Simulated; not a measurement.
**Single-point calculation, with input and output: LiCl**

System: LiCl (Fm-3m, 2 atoms in the cell).
Method: DFT, r2SCAN, plane waves, PAW, no spin polarisation.

The structure derives from an entry of the Crystallography Open Database. Figures and captions count atoms from 1; the log counts them from 0 in places.

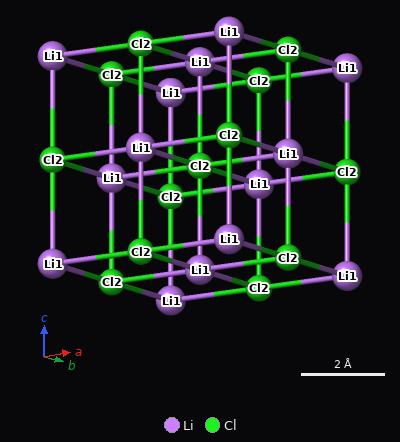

Fig. 1: The structure as given in the input (ball-and-stick view of the cell 4 times as large as that of the calculation, set on its symmetry axes, seen at an oblique angle; atoms are numbered from 1 in the order of the input). An atom can appear more than once, as a periodic image. Near neighbours in the periodic cell (some may lie outside the picture): Li has 6 Cl at 2.56 Å; Cl has 6 Li at 2.56 Å.

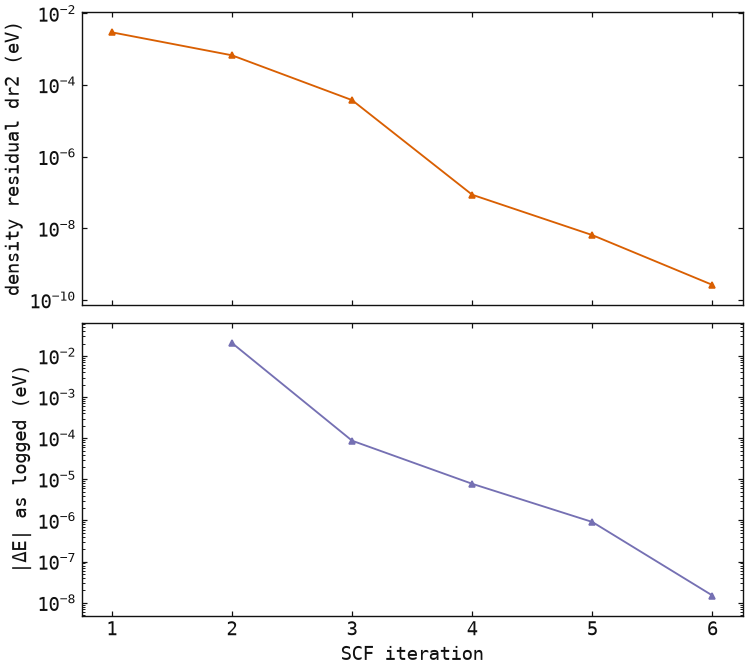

Fig. 2: Convergence of the self-consistent field: density residual dr2 and size of the energy change against the SCF iteration. The residual falls at every step.

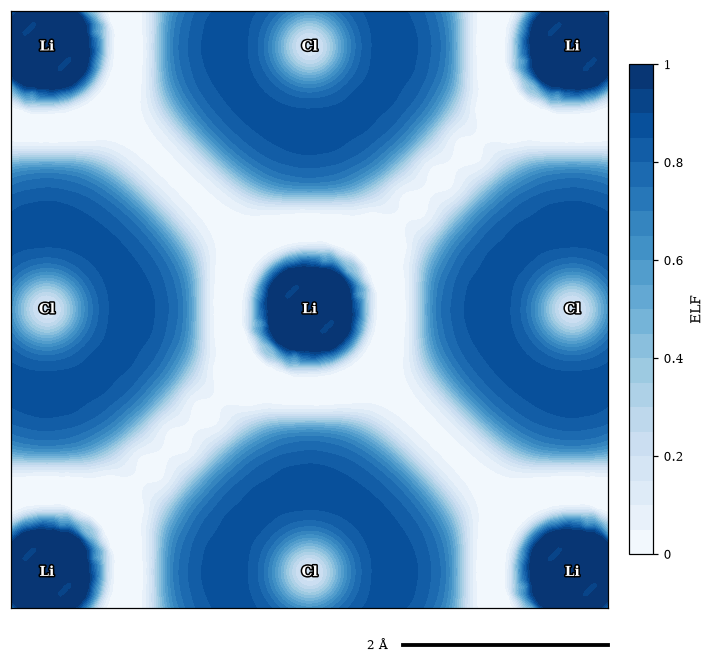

Fig. 3: ELF on the (100) plane of the conventional cell. Li–Cl (2.56 Å): the ELF is about 0.75 at the midpoint (a largely ionic contact). The strong features right at Li lie inside the PAW spheres (semicore, d or f shells) and say nothing about bonding. In a PAW calculation such maps are meaningful between the atoms, not at the nuclei.

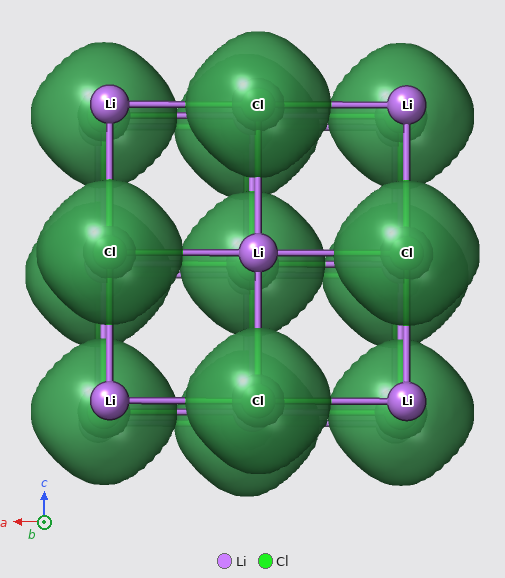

Fig. 4: Isosurface of the electron localisation function at 0.75 (green), seen at an oblique angle. Only the valence region is drawn (cores and ρ < 0.01 e/Å³ removed). Sticks mark near contacts. The outline is the cell set on symmetry axes. Along the contacts the grid gives the following. Li–Cl (2.56 Å): the ELF is about 0.75 at the midpoint, which marks a closed-shell, largely ionic contact.

The input that produced these results follows, with the program's output.

**Input**
```yaml
crystal:
  lattice:
    - [0.0, 2.56476, 2.56476]
    - [2.56476, 0.0, 2.56476]
    - [2.56476, 2.56476, 0.0]
  atoms:
    - { symbol: Li, position: [0.0, 0.0, 0.0] }
    - { symbol: Cl, position: [0.5, 0.5, 0.5] }
kpoints:
  mp_grid: { grid: [9, 9, 9] }
  band_path:
    path:
      - [0.0, 0.0, 0.0]
      - [0.5, 0.0, 0.5]
      - [0.625, 0.25, 0.625]
      - [0.375, 0.375, 0.75]
      - [0.0, 0.0, 0.0]
      - [0.5, 0.5, 0.5]
      - [0.5, 0.25, 0.75]
      - [0.5, 0.0, 0.5]
    npoints: 5
scf:
  occupations: { method: fermi_dirac, width: 0.03 }
hamiltonian:
  xc: r2scan
  pseudopotentials: { kind: paw }
output:
  forces: true
  stress: true
  eigenvalues: true
  efg: { contact_densities: true }
  write_density: true
  write_potential: true
  elf: true
  volumetric_format: npy
accuracy: medium
```

Launched with:
```bash
dft run input.yaml --threads 1 --pin off --max-ram 2048MiB --backend cpu --events-out ev --progress --plain --runs-dir out
```

**The program's output**
```
Engine: dft, x86_64-unknown-linux-gnu
Pseudopotentials: kind: paw
Pseudopotential: Li, paw, valence charge 3, recommended cutoff 500 eV (meta_gga), Li.paw
Pseudopotential: Cl, paw, valence charge 7, recommended cutoff 500 eV (meta_gga), Cl.paw
Functional definition: r2SCAN
  parameter k0 = 0.174
  parameter k1 = 0.065
  parameter a1 = 4.9479
  exchange = r2scan_x(k0 = k0, k1 = k1, a1 = a1)
  correlation = r2scan_c
Crystal: 2 atoms, lattice volume = 33.742 Å³
Basis set: ecut = 500 eV, 869 PW (Γ), exchange–correlation on 108×108×108 points (64 copies of the dense FFT grid, shifted against one another)
Bands: 9, of which v1, the nominal top of the filled ones, is band 5 counted from 1 (4 counted from 0)
Symmetry: 48 space group operations
Space group: Fm-3m (ITA 225), of the structure as read, at distance tolerance 3.2e-5 Å
k-points: 35 of 729
Non-local potential: Li, projectors of the file, l = 0: 3, l = 1: 2, l = 2: 1
Non-local potential: Cl, projectors of the file, l = 0: 2, l = 1: 2, l = 2: 2
PAW form: soft (Blöchl's): semilocal exchange-correlation on the pseudo side does not see the compensation charge
PAW frozen core: Cl, regenerated for the run's functional (the file was generated under x = pbe(κ = 0.804, μ = 0.2195149727645171), c = pbe(β = 0.06672455060314922))
PAW one-centre angular grid: Li, 302 points (default); XC on 327 of its mesh's 2665 points in the sphere
PAW one-centre angular grid: Cl, 302 points (default); XC on 160 Gauss nodes
Initial density: superposition of atomic densities (neutral atoms: chi_scale 0, normalization atom), corrected by the library's trained network
Initial wavefunctions: pseudopotential atomic-orbital guess
Functional: x = r2scan, c = r2scan; τ floored in thin density (d = 2e-4 eV/Å³)
SCF iter   1: F=—  HF=-1292.771920 eV  |F-HF|=—  |Δ(HF+E_count)|=         —  Δρ=4.33e-3  dr2=2.97e-3  dr2_τ=2.18e-3  ethr=1.77e-3  ⟨swp⟩=7.1  Hψ=2346  notcnv=0
preconditioner: auto → none  [insulator: Δε(μ)=7.196 eV  Ē_g=15.166 eV  σ=0.030 eV  W_gap=1.00  n_scr=8 (ndim 8)  ℏωp=18.1 eV  f_vac=0.000  D(μ)=0.00/eV (n_scr^D=0)  ε∞_Penn≈2.4]
SCF iter   2: F=—  HF=-1292.792712 eV  |F-HF|=—  |Δ(HF+E_count)|=   2.08e-2  Δρ=2.05e-3  dr2=6.78e-4  dr2_τ=2.72e-5  ethr=2.97e-5  ⟨swp⟩=2.1  Hψ=882  notcnv=0
SCF iter   3: F=—  HF=-1292.792799 eV  |F-HF|=—  |Δ(HF+E_count)|=   8.72e-5  Δρ=3.82e-4  dr2=3.80e-5  dr2_τ=1.02e-5  ethr=6.78e-6  ⟨swp⟩=2.7  Hψ=513  notcnv=0
SCF iter   4: F=—  HF=-1292.792791 eV  |F-HF|=—  |Δ(HF+E_count)|=   7.79e-6  Δρ=2.36e-5  dr2=8.68e-8  dr2_τ=3.49e-8  ethr=3.80e-7  ⟨swp⟩=2.1  Hψ=416  notcnv=0
iter 5 did not close the SCF: its close was put off for the readings that it lacked (scf_convergence_deferred on its scf_iter line)
SCF iter   5: F=-1292.792792 eV  HF=-1292.792792 eV  |F-HF|=1.46e-8  |Δ(HF+E_count)|=   9.18e-7  Δρ=9.16e-6  dr2=6.48e-9  dr2_τ=2.38e-9  ethr=8.68e-10  ⟨swp⟩=2.0  Hψ=490  notcnv=0
SCF iter   6: F=-1292.792792 eV  HF=-1292.792792 eV  |F-HF|=6.96e-10  |Δ(HF+E_count)|=   1.49e-8  Δρ=8.30e-7  dr2=2.64e-10  dr2_τ=6.02e-11  ethr=6.48e-11  ⟨swp⟩=4.9  Hψ=1496  notcnv=0
SCF 1 converged in 6 iterations: F = -1292.792792 eV  dr2 = 2.64e-10
  greatest PAW one-centre occupation: 0.999 electrons in one spin orbital (limit 2), on the Li atom at site 0 (counted from 0), in its partial waves of l = 0
NSCF: frozen V_eff on 36 k-points
SCF converged after 6 iterations
Free energy (F): -1292.792792 eV
Harris-Foulkes:  -1292.792792 eV  (|F-HF|=6.96e-10)
Internal energy: -1292.792792 eV  (E = F + TS)
E sigma→0 (E₀):  -1292.792792 eV
Fermi energy:    4.984488 eV
--- Per-component energies (eV) ---
  E_band       = -110.732096
  E_kinetic    = 183.544436
  E_local      = -324.533515  (includes V_loc(G=0)·N_el)
  E_nonlocal   = -4.977408
  E_hartree    = 94.722270
  E_xc         = -115.467079
  E_vxc        = -150.873620  (∫ρ·V_xc dr)
  E_paw        = -688.454106  (= ΣΔE_a)
  E_vpaw       = -11.377843  (= ΣTr[D̂ρ^β])
  E_aug_tail   = -0.000072  (compensation charges beyond the density's cutoff)
  E_vtau       = 8.041550  (kinetic-family band-sum trace: ∫τ·v_τ [+ j·A + Jᵃ·Aᵃ] dr)
  E_ewald      = -437.490911
  E_core_change = -0.136407  (= ΣΔE_core)
  E_smearing   = -0.000000  (= −TS)
  E_closure    = 0.000000  (closes the sum)
  Σ components = -1292.792792   (vs F -1292.792792, Δ=0.00e0)
--- Forces (eV/Å), atoms counted from 1 ---
  atom   1  Li    -0.00000000     0.00000000     0.00000000
  atom   2  Cl     0.00000000     0.00000000     0.00000000
  max |Σ_I F_I| component: 9.19e-30 eV/Å
--- Stress (GPa, compression-positive) ---
       -0.339569      -0.000000       0.000000
       -0.000000      -0.339569      -0.000000
        0.000000       0.000000      -0.339569
  P = ⅓ Tr σ = -0.3396 GPa (-3.396 kbar)
--- PAW observables at the nuclei: V_zz in 10²¹ V/m², potentials from the cell's mean, atoms counted from 1 ---
  atom   1  Li V_zz =    -0.000000   η = 0.0000   by run symmetry: forbidden
            electrostatic potential = -165.621591 V   contact ρ = 93.867816 e/Å³
  atom   2  Cl V_zz =    -0.000000   η = 0.0000   by run symmetry: forbidden
            electrostatic potential = -1772.556555 V   contact ρ = 24058.859210 e/Å³
--- Band table (eV; the first three rows and the last of 35) ---
  k-point 0: bands = ["-43.4034", "-12.6588", "1.3267", "1.3267", "1.3267", "8.5541", "13.8328", "13.8328", "13.8328"]
  k-point 1: bands = ["-43.4031", "-12.5964", "0.9024", "1.2917", "1.2917", "8.9373", "13.2355", "13.8678", "13.8678"]
  k-point 2: bands = ["-43.4023", "-12.4315", "-0.0237", "1.2066", "1.2066", "9.4005", "12.9612", "13.0384", "13.0384"]
  k-point 34: bands = ["-43.4000", "-11.8452", "-0.9679", "-0.6245", "0.3150", "11.4744", "12.0256", "12.1382", "13.4265"]
```

**File bands.tsv**
```
# k_distance	band_0	band_1	band_2	band_3	band_4	band_5	band_6	band_7	band_8
# fermi_ev = 4.984488
# lock_threshold_ev = 1e-6
# [0, 0, 0] at k_distance = 0.000000
# [0.5, 0, 0.5] at k_distance = 1.224907
# [0.625, 0.25, 0.625] at k_distance = 1.657977
# [0.375, 0.375, 0.75] at k_distance = 2.408076
# [0, 0, 0] at k_distance = 3.707287
# [0.5, 0.5, 0.5] at k_distance = 4.768087
# [0.5, 0.25, 0.75] at k_distance = 5.634227
# [0.5, 0, 0.5] at k_distance = 6.246681
# levels_relative_to = fermi_ev
# free_energy_ev = -1292.792792
# largest_residual_norms_ev = 5.314e-4 1.091e-3 9.456e-4 1.228e-3 1.671e-3 1.202e-3 1.696e-3 1.500e-3 1.885e-3
0.000000	-48.387872	-17.643291	-3.657752	-3.657752	-3.657752	3.569650	8.848273	8.848273	8.848273
0.244981	-48.387535	-17.575191	-3.967560	-3.779429	-3.779429	4.037767	8.177481	8.969817	8.969817
0.489963	-48.386659	-17.386731	-4.726708	-4.081110	-4.081110	5.224160	7.015023	7.338533	9.398872
0.734944	-48.385592	-17.130112	-5.613546	-4.425118	-4.425118	5.694473	6.037761	7.361784	10.174002
0.979926	-48.384741	-16.898900	-6.317549	-4.683821	-4.683821	5.140856	5.420268	9.038375	11.159305
1.224907	-48.384419	-16.803869	-6.586729	-4.778584	-4.778584	4.945870	5.210738	9.923960	11.751803
1.311521	-48.384418	-16.804304	-6.569336	-4.817962	-4.766674	4.979145	5.277436	9.858512	11.443461
1.398135	-48.384417	-16.805992	-6.517451	-4.928529	-4.731399	5.028894	5.516962	9.674213	10.833420
1.484749	-48.384421	-16.810033	-6.431969	-5.090438	-4.674138	5.066114	5.927370	9.400597	10.179978
1.571363	-48.384436	-16.818113	-6.314412	-5.277912	-4.597189	5.101996	6.448220	9.071853	9.555906
1.657977	-48.384472	-16.832292	-6.166975	-5.465195	-4.503784	5.142506	7.002668	8.718522	8.987151
1.807997	-48.384497	-16.841734	-6.064831	-5.539544	-4.504099	5.386400	7.239134	8.263851	8.578240
1.958017	-48.384515	-16.848271	-5.977072	-5.571830	-4.554563	6.024109	6.881856	7.953313	8.256557
2.108037	-48.384515	-16.848271	-5.977072	-5.571830	-4.554563	6.024109	6.881856	7.953313	8.256557
2.258057	-48.384497	-16.841734	-6.064831	-5.539544	-4.504099	5.386400	7.239134	8.263851	8.578240
2.408076	-48.384472	-16.832292	-6.166975	-5.465195	-4.503784	5.142506	7.002668	8.718522	8.987151
2.667918	-48.384791	-16.930688	-5.827078	-5.578550	-4.169494	5.289743	7.734792	7.736285	7.991299
2.927760	-48.385530	-17.125670	-5.670959	-4.874569	-3.865794	5.323040	7.177781	7.340294	7.975100
3.187603	-48.386566	-17.369190	-4.997654	-4.229588	-3.698892	4.878039	7.302387	7.923005	8.264167
3.447445	-48.387497	-17.567674	-4.112728	-3.801986	-3.657309	4.043267	8.123915	8.823861	9.076499
3.707287	-48.387872	-17.643291	-3.657752	-3.657752	-3.657752	3.569650	8.848273	8.848273	8.848273
3.919447	-48.387619	-17.592478	-4.007395	-3.686437	-3.686437	3.890255	8.331571	8.899432	8.899432
4.131607	-48.386954	-17.454605	-4.810579	-3.758879	-3.758879	4.376982	7.920780	8.267111	8.267111
4.343767	-48.386133	-17.273366	-5.666278	-3.843517	-3.843517	4.313036	7.376437	7.376437	8.607861
4.555927	-48.385469	-17.116586	-6.292502	-3.908355	-3.908355	4.006824	6.792934	6.792934	9.832406
4.768087	-48.385216	-17.053983	-6.521057	-3.932328	-3.932328	3.872548	6.593784	6.593784	10.481034
4.941315	-48.385137	-17.031987	-6.473499	-4.157206	-3.987281	4.183593	6.536755	6.786507	10.160307
5.114543	-48.384933	-16.973357	-6.336835	-4.683546	-4.144564	4.920608	6.433431	7.346565	9.413924
5.287771	-48.384680	-16.898673	-6.132398	-5.247212	-4.376944	5.772138	6.407304	8.014801	8.578750
5.460999	-48.384476	-16.836323	-5.912814	-5.655105	-4.621025	6.520803	6.625273	7.869673	8.082788
5.634227	-48.384398	-16.812035	-5.802198	-5.802198	-4.741443	6.646765	7.384724	7.534171	7.534171
5.756718	-48.384400	-16.811252	-6.063514	-5.519209	-4.744976	6.204709	6.832167	7.972775	8.238367
5.879209	-48.384405	-16.809214	-6.283718	-5.241180	-4.754250	5.668946	6.190791	8.888870	8.938321
6.001699	-48.384412	-16.806693	-6.449421	-5.001690	-4.765729	5.269526	5.670918	9.428342	10.021640
6.124190	-48.384417	-16.804651	-6.552019	-4.837375	-4.775027	5.027042	5.329864	9.793389	11.111625
6.246681	-48.384419	-16.803869	-6.586729	-4.778584	-4.778584	4.945870	5.210738	9.923960	11.751803
```

**File rho_z.tsv**
```
# z_ang	rho[e/angstrom^3]
# format = dft-planar-average/11
# lattice	0.000000000	2.564760000	2.564760000
# lattice	2.564760000	0.000000000	2.564760000
# lattice	2.564760000	2.564760000	0.000000000
# sites	2
# site	3	0.000000000	0.000000000	0.000000000
# site	17	2.564760000	2.564760000	2.564760000
0.000000	3.513330e-1
0.134338	3.242596e-1
0.268675	2.587784e-1
0.403013	1.905849e-1
0.537351	1.515774e-1
0.671689	1.528888e-1
0.806026	1.860639e-1
0.940364	2.376564e-1
1.074702	2.975579e-1
1.209039	3.550066e-1
1.343377	3.980115e-1
1.477715	4.206356e-1
1.612053	4.266383e-1
1.746390	4.256283e-1
1.880728	4.256283e-1
2.015066	4.266383e-1
2.149403	4.206356e-1
2.283741	3.980115e-1
2.418079	3.550066e-1
2.552417	2.975579e-1
2.686754	2.376564e-1
2.821092	1.860639e-1
2.955430	1.528888e-1
3.089768	1.515774e-1
3.224105	1.905849e-1
3.358443	2.587784e-1
3.492781	3.242596e-1
```

**Summary**

```json
{"quantity": "outcome", "value": "converged"}
{"quantity": "space group (tolerance 0.01 Å)", "value": "Fm-3m (225)"}
{"quantity": "electrons treated", "value": "10"}
{"quantity": "free energy", "value": "−1292.7928 eV"}
{"quantity": "Fermi energy", "value": "4.984 eV"}
{"quantity": "gap on the k-point mesh", "value": "7.23 eV"}
{"quantity": "pressure", "value": "−0.34 GPa"}
{"quantity": "largest force (length of the vector)", "value": "under 0.001 eV/Å"}
{"quantity": "hardware", "value": "1 thread of Intel Xeon (Granite Rapids), 32 GiB of memory available, shared host"}
{"quantity": "wall time", "value": "2.4 s"}
{"quantity": "peak memory", "value": "0.41 GiB"}
```

**Notes**

Settings chosen away from the usual ones: accuracy = "medium".
